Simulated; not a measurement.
Si$_{6}$S: geometry relaxation (part 1 of 3)

- system: Si$_{6}$S (slab, 7 atoms in the cell)
- method: DFT PBE, scalar-relativistic, plane waves, PAW, PAW set soft_1, spin-polarised

The structure derives from an entry of the Crystallography Open Database. The input holds or restrains some coordinates. Forces given for the steps count only the free coordinates. Figures and captions count atoms from 1; the log counts them from 0 in places.

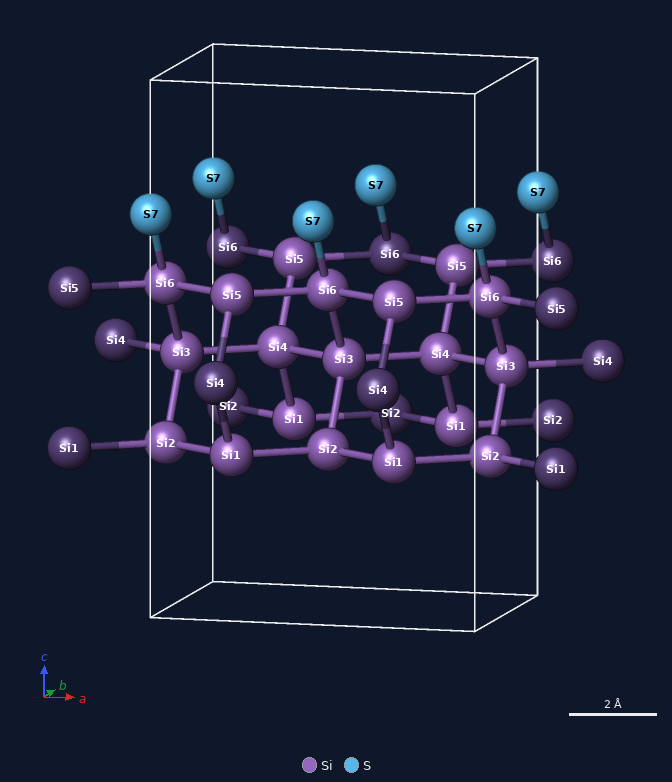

The structure as given in the input (ball-and-stick view of the 2 × 1 repeat of the cell, with the vacuum cut short, seen slightly off an axis; neighbours outside the cell are drawn fainter; atoms are numbered from 1 in the order of the input). An atom can appear more than once, as a periodic image.

The input
```yaml
crystal:
  lattice:
    - [3.8675355704, 0.0, 0.0]
    - [0.0, 5.4695212566, 0.0]
    - [0.0, 0.0, 19.2238489122]
  atoms:
    - { symbol: Si, position: [0.5, 0.0, 0.2080748771] }
    - { symbol: Si, position: [0.0, 0.25, 0.2080748771] }
    - { symbol: Si, position: [0.0, 0.50244026, 0.3062861237] }
    - { symbol: Si, position: [0.5, 0.74755974, 0.3062861237] }
    - { symbol: Si, position: [0.5, 0.0098633078, 0.4017847283] }
    - { symbol: Si, position: [0.0, 0.2401366922, 0.4017847283] }
    - { symbol: S, position: [1.0, 0.0098633078, 0.4949070967], spin: 2.0 }
basis:
  ecutwfc: 420
kpoints:
  mp_grid: { grid: [7, 5, 1] }
hamiltonian:
  xc: pbe
  pseudopotentials: { kind: paw, paw: { folder: soft_1 } }
scf:
  occupations: { method: gaussian, width: 0.05 }
output:
  forces: true
  eigenvalues: true
  populations: true
  write_density: true
  write_potential: true
  elf: true
  volumetric_format: npy
magnetization:
  spin_polarized: true
relax:
  adjacent_minimum: "off"
  f_tol: 0.025
  max_steps: 16
  constraints: [{ sites: [0, 1, 2, 3, 4, 5] }, { sites: [6], fix: xy }]
efield:
  axis: 3
  dipole_correction: true
  ramp_width: 0.04
```

Run as:
```bash
dft run input.yaml --threads 2 --pin off --max-ram 6144MiB --backend cpu --events-out ev --progress --plain --runs-dir out
```

Log
```
Engine: dft, x86_64-unknown-linux-gnu
Pseudopotentials: kind: paw
Pseudopotential: Si, paw, valence charge 4, recommended cutoff 420 eV (normal), [file]
Pseudopotential: S, paw, valence charge 6, recommended cutoff 420 eV (normal), [file]
Functional definition: PBE
  parameter kappa = 0.804
  parameter beta = 0.06672455060314922
  exchange = pbe_x(kappa = kappa, mu = beta*pi^2/3)
  correlation = pbe_c(beta = beta)
Crystal: 7 atoms, lattice volume = 406.653 Å³
Basis set: ecut = 420 eV, 7971 PW (Γ), exchange–correlation on 54×80×270 points (8 copies of the dense FFT grid, shifted against one another)
Bands: 23, of which v1, the nominal top of the filled ones, is band 15 counted from 1 (14 counted from 0)
Symmetry: 2 space group operations
k-points: 12 of 35 (time reversal used)
Non-local potential: Si, projectors of the file, l = 0: 2, l = 1: 2, l = 2: 1
Non-local potential: S, projectors of the file, l = 0: 2, l = 1: 2, l = 2: 1
PAW form: soft (Blöchl's): semilocal exchange-correlation on the pseudo side does not see the compensation charge
PAW one-centre angular grid: Si, 110 points (default); XC on 64 Gauss nodes
PAW one-centre angular grid: S, 110 points (default); XC on 64 Gauss nodes
Initial density: superposition of atomic densities (neutral atoms: chi_scale 0, normalization atom)
Starting moments: Σ|m| = 2 μB on 1 of 7 sites
Initial wavefunctions: pseudopotential atomic-orbital guess
Functional: x = pbe(κ = 0.804, μ = 0.2195149727645171), c = pbe(β = 0.06672455060314922)
SCF iter   1: F=—  HF=-4713.071026 eV  |F-HF|=—  |Δ(HF+E_count)|=         —  Δρ=1.61e-2 (↑1.55e-2 ↓1.61e-2)  dr2=4.06e0  dr2_m=3.67e-1  M=0.811 μB ∫|m|=0.971 μB  β_m=0.30  ethr=3.10e-3  p=0.000 e·Å  D=3.49e-8 V/Å  ΔV_dip=-0.00 eV  dr2_dipole=2.93e-2  V_vac-E_F(+/−)=6.27/6.27 eV  ⟨swp⟩=13.0  Hψ=4890  notcnv=0  defer=3
efield: sawtooth ramp at fractional position 0.8315 (placed from the atoms, in the widest stretch of the axis that holds none; the zero of the levels goes with the place), width 0.0400; the density the first Hamiltonian is built on has a dipole p = 0.000 e·Å; the dipole correction subtracts the counter field D = 3.49e-8 V/Å, which shifts the + side's vacuum level by -0.00 eV against the − side's; the planar-averaged density in the ramp window peaks in size at 1.0e-7 e/Å³
preconditioner: auto → LDOS  [metal: Δε(μ)=0.006 eV  Ē_g=7.711 eV  σ=0.050 eV  W_gap=0.07  n_scr=38 (ndim 8)  ℏωp=10.0 eV  f_vac=0.520  D(μ)=5.61/eV (n_scr^D=22)]
spin=Collinear: LDOS preconditioning applied to the charge; magnetization (m = ρ↑ − ρ↓) channel mixes plain (no charge-response kernel on spin).
SCF iter   2: F=—  HF=-4712.700847 eV  |F-HF|=—  |Δ(HF+E_count)|=   3.70e-1  Δρ=1.18e-2 (↑1.06e-2 ↓1.18e-2)  dr2=1.70e0  dr2_m=2.23e-1  M=0.837 μB ∫|m|=0.947 μB  β_m=0.30  ethr=3.10e-3  p=0.009 e·Å  D=3.90e-3 V/Å  ΔV_dip=-0.07 eV  dr2_dipole=4.22e-3  V_vac-E_F(+/−)=5.93/6.00 eV  ⟨swp⟩=2.8  Hψ=998  notcnv=0  defer=40  κ⁻¹=1.0e0(r=1)
SCF iter   3: F=—  HF=-4712.500666 eV  |F-HF|=—  |Δ(HF+E_count)|=   2.00e-1  Δρ=7.31e-3 (↑6.13e-3 ↓7.31e-3)  dr2=2.94e-1  dr2_m=1.36e-1  M=0.833 μB ∫|m|=0.922 μB  β_m=0.30  ethr=3.10e-3  p=0.010 e·Å  D=4.54e-3 V/Å  ΔV_dip=-0.09 eV  dr2_dipole=4.63e-2  V_vac-E_F(+/−)=5.45/5.54 eV  ⟨swp⟩=3.7  Hψ=1077  notcnv=0  defer=40  κ⁻¹=2.0e-2(r=2)
SCF iter   4: F=—  HF=-4712.555136 eV  |F-HF|=—  |Δ(HF+E_count)|=   5.45e-2  Δρ=5.31e-3 (↑4.42e-3 ↓5.31e-3)  dr2=1.01e-1  dr2_m=8.35e-2  M=0.785 μB ∫|m|=0.868 μB  β_m=0.30  ethr=9.80e-4  p=-0.010 e·Å  D=-4.25e-3 V/Å  ΔV_dip=0.08 eV  dr2_dipole=2.76e-2  V_vac-E_F(+/−)=5.39/5.31 eV  ⟨swp⟩=2.3  Hψ=828  notcnv=0  defer=44  κ⁻¹=1.1e-2(r=3)
SCF iter   5: F=—  HF=-4712.597824 eV  |F-HF|=—  |Δ(HF+E_count)|=   4.27e-2  Δρ=4.19e-3 (↑3.51e-3 ↓4.19e-3)  dr2=5.26e-2  dr2_m=5.25e-2  M=0.742 μB ∫|m|=0.816 μB  β_m=0.30  ethr=3.38e-4  p=-0.021 e·Å  D=-9.21e-3 V/Å  ΔV_dip=0.18 eV  dr2_dipole=1.60e-2  V_vac-E_F(+/−)=5.35/5.17 eV  ⟨swp⟩=1.7  Hψ=584  notcnv=0  defer=45  κ⁻¹=5.5e-4(r=4)
SCF iter   6: F=—  HF=-4712.622417 eV  |F-HF|=—  |Δ(HF+E_count)|=   2.46e-2  Δρ=3.09e-3 (↑2.93e-3 ↓3.09e-3)  dr2=3.40e-3  dr2_m=3.36e-2  M=0.698 μB ∫|m|=0.765 μB  β_m=0.30  ethr=1.75e-4  p=-0.034 e·Å  D=-1.53e-2 V/Å  ΔV_dip=0.29 eV  dr2_dipole=1.24e-3  V_vac-E_F(+/−)=5.33/5.04 eV  ⟨swp⟩=3.0  Hψ=957  notcnv=0  defer=44  κ⁻¹=8.3e-5(r=5)
SCF iter   7: F=—  HF=-4712.640864 eV  |F-HF|=—  |Δ(HF+E_count)|=   1.84e-2  Δρ=2.49e-3 (↑2.38e-3 ↓2.49e-3)  dr2=1.11e-3  dr2_m=2.20e-2  M=0.663 μB ∫|m|=0.723 μB  β_m=0.30  ethr=1.13e-5  p=-0.039 e·Å  D=-1.72e-2 V/Å  ΔV_dip=0.33 eV  dr2_dipole=4.86e-4  V_vac-E_F(+/−)=5.33/5.00 eV  ⟨swp⟩=2.2  Hψ=852  notcnv=0  defer=44  κ⁻¹=7.8e-5(r=6)
SCF iter   8: F=—  HF=-4712.653222 eV  |F-HF|=—  |Δ(HF+E_count)|=   1.24e-2  Δρ=2.04e-3 (↑1.90e-3 ↓2.04e-3)  dr2=1.11e-3  dr2_m=1.45e-2  M=0.639 μB ∫|m|=0.691 μB  β_m=1.20  ethr=3.69e-6  p=-0.042 e·Å  D=-1.86e-2 V/Å  ΔV_dip=0.36 eV  dr2_dipole=4.47e-4  V_vac-E_F(+/−)=5.35/5.00 eV  ⟨swp⟩=2.0  Hψ=872  notcnv=0  defer=44
Mixer restart at iter 8: flushing history
spin-set hold released at iteration 8 (site moments contracting): the magnetisation degrees of freedom join the quasi-Newton model from the next iteration; the mixer history was flushed
SCF iter   9: F=—  HF=-4712.677455 eV  |F-HF|=—  |Δ(HF+E_count)|=   2.42e-2  Δρ=7.90e-4 (↑5.50e-4 ↓7.90e-4)  dr2=3.17e-3  dr2_m=1.61e-3  M=0.570 μB ∫|m|=0.595 μB  β_m=0.37  ethr=3.69e-6  p=-0.042 e·Å  D=-1.89e-2 V/Å  ΔV_dip=0.36 eV  dr2_dipole=1.48e-3  V_vac-E_F(+/−)=5.36/4.99 eV  ⟨swp⟩=3.7  Hψ=1271  notcnv=0  defer=44
density mixer auto → msr1: a metal under ldos (density of states about μ 1.05 of a free-electron gas's, 38 screened modes)
SCF iter  10: F=—  HF=-4712.678562 eV  |F-HF|=—  |Δ(HF+E_count)|=   1.11e-3  Δρ=5.91e-4 (↑4.67e-4 ↓5.91e-4)  dr2=1.40e-3  dr2_m=1.01e-3  M=0.558 μB ∫|m|=0.579 μB  β_m=0.68  ethr=3.69e-6  p=-0.044 e·Å  D=-1.96e-2 V/Å  ΔV_dip=0.38 eV  dr2_dipole=6.78e-4  V_vac-E_F(+/−)=5.36/4.99 eV  ⟨swp⟩=2.4  Hψ=887  notcnv=0  defer=44
SCF iter  11: F=—  HF=-4712.681669 eV  |F-HF|=—  |Δ(HF+E_count)|=   3.11e-3  Δρ=2.42e-4 (↑2.42e-4 ↓2.01e-4)  dr2=1.80e-4  dr2_m=1.71e-4  M=0.521 μB ∫|m|=0.536 μB  β_m=0.84  ethr=3.69e-6  p=-0.048 e·Å  D=-2.15e-2 V/Å  ΔV_dip=0.41 eV  dr2_dipole=2.93e-5  V_vac-E_F(+/−)=5.38/4.97 eV  ⟨swp⟩=2.4  Hψ=997  notcnv=0  defer=44
SCF iter  12: F=—  HF=-4712.682311 eV  |F-HF|=—  |Δ(HF+E_count)|=   6.42e-4  Δρ=1.55e-4 (↑1.55e-4 ↓1.46e-4)  dr2=9.23e-5  dr2_m=7.80e-5  M=0.516 μB ∫|m|=0.531 μB  β_m=0.92  ethr=6.01e-7  p=-0.049 e·Å  D=-2.16e-2 V/Å  ΔV_dip=0.42 eV  dr2_dipole=6.69e-6  V_vac-E_F(+/−)=5.38/4.96 eV  ⟨swp⟩=2.5  Hψ=1056  notcnv=0  defer=44
SCF iter  13: F=—  HF=-4712.682865 eV  |F-HF|=—  |Δ(HF+E_count)|=   5.54e-4  Δρ=8.37e-5 (↑5.15e-5 ↓8.37e-5)  dr2=5.88e-5  dr2_m=1.43e-5  M=0.513 μB ∫|m|=0.540 μB  β_m=0.96  ethr=3.08e-7  p=-0.049 e·Å  D=-2.19e-2 V/Å  ΔV_dip=0.42 eV  dr2_dipole=4.49e-6  V_vac-E_F(+/−)=5.38/4.96 eV  ⟨swp⟩=3.2  Hψ=1192  notcnv=0  defer=44
SCF iter  14: F=—  HF=-4712.682942 eV  |F-HF|=—  |Δ(HF+E_count)|=   7.72e-5  Δρ=6.50e-5 (↑4.09e-5 ↓6.50e-5)  dr2=2.66e-5  dr2_m=8.97e-6  M=0.518 μB ∫|m|=0.547 μB  β_m=0.98  ethr=1.96e-7  p=-0.049 e·Å  D=-2.19e-2 V/Å  ΔV_dip=0.42 eV  dr2_dipole=8.72e-7  V_vac-E_F(+/−)=5.38/4.96 eV  ⟨swp⟩=2.3  Hψ=886  notcnv=0  defer=41
SCF iter  15: F=—  HF=-4712.683030 eV  |F-HF|=—  |Δ(HF+E_count)|=   8.86e-5  Δρ=4.55e-5 (↑2.89e-5 ↓4.55e-5)  dr2=1.27e-5  dr2_m=4.30e-6  M=0.524 μB ∫|m|=0.557 μB  β_m=0.99  ethr=5.21e-8  p=-0.049 e·Å  D=-2.20e-2 V/Å  ΔV_dip=0.42 eV  dr2_dipole=5.79e-7  V_vac-E_F(+/−)=5.38/4.96 eV  ⟨swp⟩=26.2  Hψ=7447  notcnv=0
SCF iter  16: F=—  HF=-4712.683080 eV  |F-HF|=—  |Δ(HF+E_count)|=   4.95e-5  Δρ=3.56e-5 (↑2.04e-5 ↓3.56e-5)  dr2=8.24e-6  dr2_m=2.61e-6  M=0.529 μB ∫|m|=0.566 μB  β_m=1.00  ethr=4.24e-8  p=-0.050 e·Å  D=-2.20e-2 V/Å  ΔV_dip=0.42 eV  dr2_dipole=6.55e-7  V_vac-E_F(+/−)=5.38/4.96 eV  ⟨swp⟩=18.2  Hψ=6509  notcnv=0
SCF iter  17: F=—  HF=-4712.683117 eV  |F-HF|=—  |Δ(HF+E_count)|=   3.71e-5  Δρ=2.22e-5 (↑1.53e-5 ↓2.22e-5)  dr2=4.46e-6  dr2_m=8.39e-7  M=0.535 μB ∫|m|=0.572 μB  β_m=0.91  ethr=2.75e-8  p=-0.050 e·Å  D=-2.20e-2 V/Å  ΔV_dip=0.42 eV  dr2_dipole=2.29e-9  V_vac-E_F(+/−)=5.38/4.96 eV  ⟨swp⟩=18.5  Hψ=6552  notcnv=0
SCF iter  18: F=—  HF=-4712.683125 eV  |F-HF|=—  |Δ(HF+E_count)|=   7.75e-6  Δρ=1.22e-5 (↑1.13e-5 ↓1.22e-5)  dr2=6.80e-7  dr2_m=4.80e-7  M=0.539 μB ∫|m|=0.575 μB  β_m=0.96  ethr=1.49e-8  p=-0.050 e·Å  D=-2.20e-2 V/Å  ΔV_dip=0.42 eV  dr2_dipole=8.77e-8  V_vac-E_F(+/−)=5.38/4.96 eV  ⟨swp⟩=17.5  Hψ=6346  notcnv=0
SCF iter  19: F=—  HF=-4712.683127 eV  |F-HF|=—  |Δ(HF+E_count)|=   2.68e-6  Δρ=7.08e-6 (↑5.80e-6 ↓7.08e-6)  dr2=2.85e-7  dr2_m=1.32e-7  M=0.537 μB ∫|m|=0.572 μB  β_m=0.98  ethr=2.27e-9  p=-0.050 e·Å  D=-2.20e-2 V/Å  ΔV_dip=0.42 eV  dr2_dipole=6.06e-8  V_vac-E_F(+/−)=5.38/4.96 eV  ⟨swp⟩=14.3  Hψ=5047  notcnv=0
SCF iter  20: F=—  HF=-4712.683128 eV  |F-HF|=—  |Δ(HF+E_count)|=   8.52e-7  Δρ=2.84e-6 (↑2.84e-6 ↓2.39e-6)  dr2=5.54e-8  dr2_m=1.84e-8  M=0.536 μB ∫|m|=0.571 μB  β_m=0.94  ethr=9.48e-10  p=-0.050 e·Å  D=-2.20e-2 V/Å  ΔV_dip=0.42 eV  dr2_dipole=2.79e-10  V_vac-E_F(+/−)=5.38/4.96 eV  ⟨swp⟩=14.2  Hψ=4980  notcnv=0
SCF iter  21: F=-4712.683128 eV  HF=-4712.683128 eV  |F-HF|=5.39e-9  |Δ(HF+E_count)|=   1.25e-7  Δρ=9.70e-7 (↑7.23e-7 ↓9.70e-7)  dr2=4.68e-9  dr2_m=2.16e-9  M=0.535 μB ∫|m|=0.570 μB  ethr=1.85e-10  p=-0.049 e·Å  D=-2.20e-2 V/Å  ΔV_dip=0.42 eV  dr2_dipole=3.65e-10  V_vac-E_F(+/−)=5.38/4.96 eV  ⟨swp⟩=12.0  Hψ=4160  notcnv=0
SCF 1 converged in 21 iterations: F = -4712.683128 eV  dr2 = 4.68e-9
  greatest PAW one-centre occupation: 0.873 electrons in one spin orbital (limit 2), on the S atom at site 6 (counted from 0), in its partial waves of l = 0
relax step   1: F+E_penalty+E_count = -4712.68312840 eV  Δ(F+E_penalty+E_count) = +0.000e0 eV  max|allowed force component| = 3.825e-1 eV/Å  Δτ_max = 0.0000 Å  (21 SCF iters, dr2 threshold 1.56e-5 eV, accepted)
Initial density: handed on by an earlier stage of this run
Starting moments: Σ|m| = 2 μB on 1 of 7 sites; this step starts from the density that it was given
Initial wavefunctions: those handed on with the density
iter 1 solved again at ethr=3.39e-5 eV; its pass at ethr=3.10e-3 eV (dr2=1.02e-2 eV) is discarded
```

Timing: a run of the PBE relaxation behind this (7 atoms in its input) took 1.9 min of wall time on 2 threads of Arm Neoverse V2, with a peak memory of 0.64 GiB. The host was shared, so the time is rough. The program was a development build.
